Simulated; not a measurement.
# Angle-resolved view of the (100) face of fcc Al (6-atom slab), part 3 of 3

How far below the vacuum do the levels of the (100) face of fcc Al (6-atom slab) lie, and where along the normal do they sit?

What experiments report for this system:
- Work function, clean Al(100): 4.41 eV (quoted literature experimental value). Quoted in “Microstructure, Corrosion and Mechanical Properties of TiC Particles/Al-5Mg Composite Fillers for Tungsten Arc Welding of 5083 Aluminum Alloy”, 2019, pmc:6766326.
- Band energy, surface-state band bottom at Gamma-bar, energy below Fermi level: 2.76 eV (angle-resolved UPS (He I); sputtered and annealed clean single-crystal surface; Band bottom from a parabolic fit to the photoemission dispersion; Table II credits the experimental values to ref. 10). Quoted in “Theoretical analysis of the electronic structure of the stable and metastable c(2x2) phases of Na on Al(001): Comparison with angle-resolved ultra-violet photoemission spectra”, 1998, arxiv:cond-mat/9808012.

DFT, PBEsol, plane-wave PAW, scalar-relativistic; PAW set soft_1.

So far, work function, upper face (eV): step 2 (relaxation) 4.31.

**3. Bands by layer (continued)**

The planar mean, electrostatic potential oscillates, so the rows of the table below give means over windows of 1.04 Å about each position, cut where the curve ends. Its maxima inside the range that stand out by 2 % of the span (Å: eV): 7.0: -4.29, 8.0: -2.03, 8.9: -4.49, 10.0: -1.78, 11.0: -4.44, 12.1: -1.90, 13.1: -4.44, 14.1: -1.78, 15.2: -4.49, 16.1: -2.03, 17.1: -4.29. Its minima: 6.6: -4.76, 7.3: -5.01, 8.6: -5.13, 9.4: -5.14, 10.7: -5.07, 11.5: -5.09, 12.7: -5.09, 13.4: -5.07, 14.7: -5.14, 15.5: -5.13, 16.8: -5.01, 17.6: -4.76.

From the Fermi level. Table of planar mean, electrostatic potential by z; means over each step:

| z (Å) | planar mean, electrostatic potential (eV) |
| --- | --- |
| 0.52 | 4.31 |
| 1.56 | 4.31 |
| 2.60 | 4.31 |
| 3.64 | 4.30 |
| 4.68 | 4.11 |
| 5.72 | 1.65 |
| 6.76 | -4.36 |
| 7.80 | -3.44 |
| 8.84 | -4.76 |
| 9.88 | -3.27 |
| 10.92 | -4.74 |
| 11.96 | -3.38 |
| 13.00 | -4.79 |
| 14.04 | -3.20 |
| 15.08 | -4.83 |
| 16.12 | -3.36 |
| 17.16 | -4.63 |
| 18.20 | 0.265 |
| 19.24 | 3.97 |
| 20.28 | 4.29 |
| 21.32 | 4.31 |
| 22.36 | 4.31 |
| 23.40 | 4.31 |

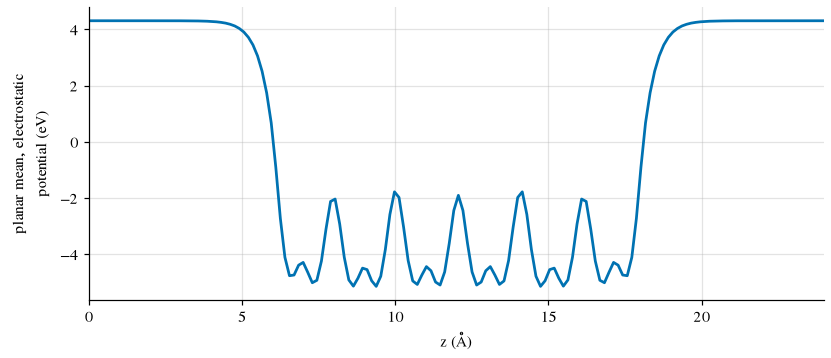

Planar mean, electrostatic potential, plotted against z.

Shapes are the site's partial DOS without matrix elements, which overweights lines from ligand s bands. Table of intensity by emission energy less the core level's binding energy, zero at the Fermi level; read off at these points; values in % of the unpolarised maximum:

| emission energy less the core level's binding energy (eV) | Al K-beta | Al K-beta, E along x | Al K-beta, E along y | Al K-beta, E along z | Al L2,3 |
| --- | --- | --- | --- | --- | --- |
| -12.0 | 3.29 | 3.35 | 3.35 | 3.16 | 4.02 |
| -11.0 | 7.18 | 7.29 | 7.29 | 6.94 | 14.3 |
| -10.0 | 16.9 | 17.3 | 17.3 | 16.2 | 34.0 |
| -9.0 | 29.3 | 29.9 | 29.9 | 28.0 | 45.3 |
| -8.0 | 40.1 | 41.3 | 41.3 | 37.5 | 52.2 |
| -7.0 | 50.0 | 51.3 | 51.3 | 47.3 | 61.6 |
| -6.0 | 58.2 | 60.2 | 60.2 | 54.2 | 69.8 |
| -5.0 | 66.2 | 68.7 | 68.7 | 61.1 | 78.7 |
| -4.0 | 72.4 | 76.8 | 76.8 | 63.6 | 83.6 |
| -3.0 | 84.7 | 89.9 | 89.9 | 74.0 | 99.4 |
| -2.0 | 95.5 | 94.8 | 94.8 | 96.7 | 92.2 |
| -1.6 | 99.7 | 96.1 | 96.1 | 107 | 98.0 |
| -1.5 | 99.9 | 95.8 | 95.8 | 108 | 97.8 |
| -1.3 | 99.2 | 94.0 | 94.0 | 109 | 94.7 |
| -1.0 | 95.4 | 88.9 | 88.9 | 108 | 88.1 |
| 0.0 | 54.8 | 50.8 | 50.8 | 58.9 | 53.3 |
| 1.0 | 8.75 | 8.31 | 8.31 | 9.12 | 1.92 |

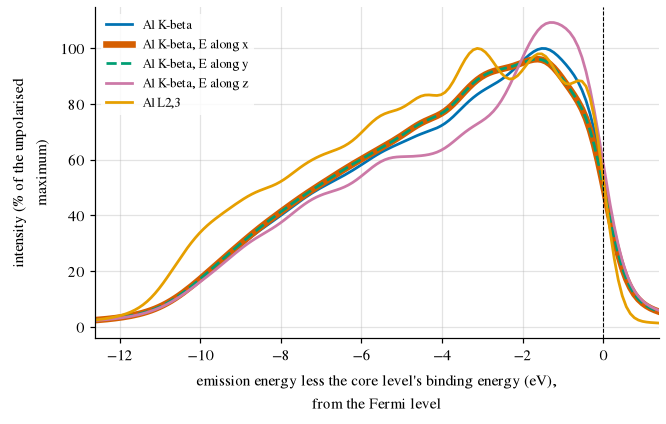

Intensity against emission energy less the core level's binding energy.

The spectra weight each projected shell by its atomic cross section (Dirac–Hartree–Slater) and angular factor, for unpolarised light with the analyser at 90° from the beam. Broadening, on top of any smearing of the DOS itself: a Gaussian of 0.2 eV and a Lorentzian of 0.05 eV plus 0.08 times the binding energy (full widths), Fermi edge at 20 K. Each atom is damped by exp[−depth/(λ cos θ)], θ = 75° from the normal, λ from the universal curve. Curves are cut 10 eV under the photon energy, above any shell that the free atom's threshold puts out of reach, or at the lower edge of the window: 11.2 eV at 21.2 eV, 12.7 eV at 150 eV, 12.7 eV at 600 eV, 12.7 eV at 1486.7 eV and 12.7 eV at 5414.7 eV. Dipole terms alone, which is rough above 3 keV; no background, satellites or final-state effects.

Share of each shell in the spectrum's area (%), by photon energy:

| shell | 21.2 eV | 150 eV | 600 eV | 1486.7 eV | 5414.7 eV |
| --- | --- | --- | --- | --- | --- |
| Al 3s | 64.9 | 47.1 | 69.5 | 84.3 | 95.2 |
| Al 3p | 35.1 | 52.9 | 30.5 | 15.7 | 4.8 |

Regions along c: top from 14.1 to 21.2 Å, middle from 10.0 to 14.1 Å.

States with weight above 0.08 nearest the zero at M of the zone, within the window kept, -7.9 to 1.5 eV (levels that the program groups as degenerate share a row):

| E (eV) | weight, total | weight, top | weight, middle |
| --- | --- | --- | --- |
| -2.63 | 2.00 | 0.42 | 1.15 |
| -2.04 | 2.00 | 0.84 | 0.32 |
| -1.34 | 2.00 | 0.44 | 1.13 |
| -1.08 | 2.00 | 0.67 | 0.67 |
| -0.72 | 2.00 | 0.79 | 0.42 |
| 0.30 | 2.00 | 0.64 | 0.71 |
| 0.37 | 2.00 | 0.71 | 0.58 |

States with weight above 0.08 nearest the zero at Γ of the zone, within the window kept, -7.9 to 1.5 eV (levels that the program groups as degenerate share a row):

| E (eV) | weight, total | weight, top | weight, middle |
| --- | --- | --- | --- |
| -7.63 | 1.00 | 0.33 | 0.35 |
| -5.87 | 1.00 | 0.37 | 0.27 |
| -3.74 | 1.00 | 0.38 | 0.24 |
| -2.20 | 1.00 | 0.38 | 0.24 |
| 0.55 | 1.00 | 0.37 | 0.26 |

States with weight above 0.08 nearest the zero at X of the zone, within the window kept, -7.9 to 1.5 eV (levels that the program groups as degenerate share a row):

| E (eV) | weight, total | weight, top | weight, middle |
| --- | --- | --- | --- |
| -6.36 | 2.00 | 0.43 | 1.15 |
| -5.74 | 2.00 | 0.83 | 0.33 |
| -4.72 | 2.00 | 0.67 | 0.66 |
| -3.29 | 2.00 | 0.65 | 0.69 |
| -1.56 | 2.00 | 0.72 | 0.55 |
| 0.54 | 2.00 | 0.76 | 0.47 |

The largest force component on a free atom is 0.123 eV/Å, so the geometry isn't quite at rest for these settings. At the Fermi level the DOS is 3.12 states/eV a cell, and on the broadened curves Al 3p holds 71 % of the total there.

**4. Results**

```
work function : 4.31 eV
```

In words: The Fermi level of the (100) face of fcc Al (6-atom slab) lies 4.31 eV below the vacuum. No level with weight over 0.3 between −3.0 and 1.9 eV at the labelled points has over 36 % of its weight in the top region and under 6 % in the middle, the test used here for a surface state; levels near these limits can still be surface states of a thicker slab. At 21.2 eV the valence spectrum has its highest listed peaks within 10.8 eV at 0.2 eV (Al 3s), 0.6 eV (Al 3s), 1.4 eV (Al 3s), 1.9 eV (Al 3s) and 3.0 eV (Al 3s). At 1486.7 eV the valence spectrum has its highest listed peaks within 12.2 eV at 0.2 eV (Al 3s), 0.6 eV (Al 3s), 1.3 eV (Al 3s), 1.9 eV (Al 3s) and 3.2 eV (Al 3s). The shell named is the one with most of the intensity, cross sections included, not always the one with most states there. In the main run, from 1486.7 eV towards hard X-rays the Al 3s share grows by 11 points, as its cross section falls more slowly with photon energy than those of the shells it gains on. Against experiment, the work function is 4.31 eV here and 4.41 eV measured (quoted in “Microstructure, Corrosion and Mechanical Properties of TiC Particles/Al-5Mg Composite Fillers for Tungsten Arc Welding of 5083 Aluminum Alloy”, 2019, pmc:6766326), 0.10 eV lower in the calculation. Small or evenly spaced maxima in the DOS and spectra can be ripples of the k-mesh or the slab's few quantum-well levels. The slab's own atoms span 10.2 Å, so bulk bands appear as a few quantum-well levels, and states of the two faces can mix.

What the underlying runs cost (PBEsol, Al, 6 atoms, cutoff 420 eV), all on 4 threads of Arm Neoverse V1, shared host:

| run | k-mesh | wall time |
| --- | --- | --- |
| relaxation of atoms | 10×10×1 | 3.4 s |
| SCF, states at listed k-points and DOS | 14×14×1 | 4.8 s |

[Logs are printed without paths, hosts, clocks, repeated set-up lines and the standing remarks that a program may print on its own settings, such as how far it seeks lower states.]

[Hosts, paths, dates, database ids (printed as entryN), source tags and the programs' standing remarks are cut or masked in the printed files.]

[Maps of the electrostatic potential energy from the program leave out the sawtooth potential of an applied field or a dipole correction, so their vacuum need not be flat; work functions include it.]
